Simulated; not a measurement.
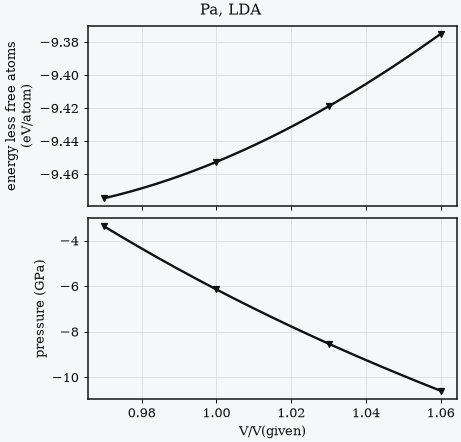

**Figure.** Energy less free atoms and pressure against V/V(given) for Pa, space group I4/mmm (No. 139).

V(given) is 24.46 Å³/atom.

The energy less free atoms rises from −9.4745 eV/atom at V/V(given) 0.97 to −9.3750 eV/atom at 1.06. The pressure falls from −3.378 GPa at V/V(given) 0.97 to −10.591 GPa at 1.06.

Calculation: periodic Kohn-Sham DFT of a crystal at fixed atoms, scaled to the stated factor times the given cell; pressure positive in compression, energy less spherical unpolarised free atoms. Level: LDA, no spin-orbit coupling.

- method: all-electron LAPW
- relativity: scalar
- k mesh: 13×13×13
- occupations: Fermi–Dirac
- smearing width: 0.05 eV
- basis error target: 1 (meV/atom)
- nucleus: Gaussian

The given structure:
```
CELL_PARAMETERS angstrom
-1.96479 1.96479 1.58405
1.96479 -1.96479 1.58405
1.96479 1.96479 -1.58405
ATOMIC_POSITIONS crystal
Pa 0.00000 0.00000 0.00000
```

Limits of the calculation: no spin-orbit coupling on heavy atoms; open f shell, the state may not be the lowest; the volumes run don't bracket the minimum of the energy, so any equilibrium value is extrapolated; the atomic fractions, and in a volume scan the shape, are frozen while scaling, which makes layered, chain and framework solids too stiff.

Timing: 4 timed runs behind this took 27 to 32 s of wall time each, on one thread (processor not recorded). The program was a development build.
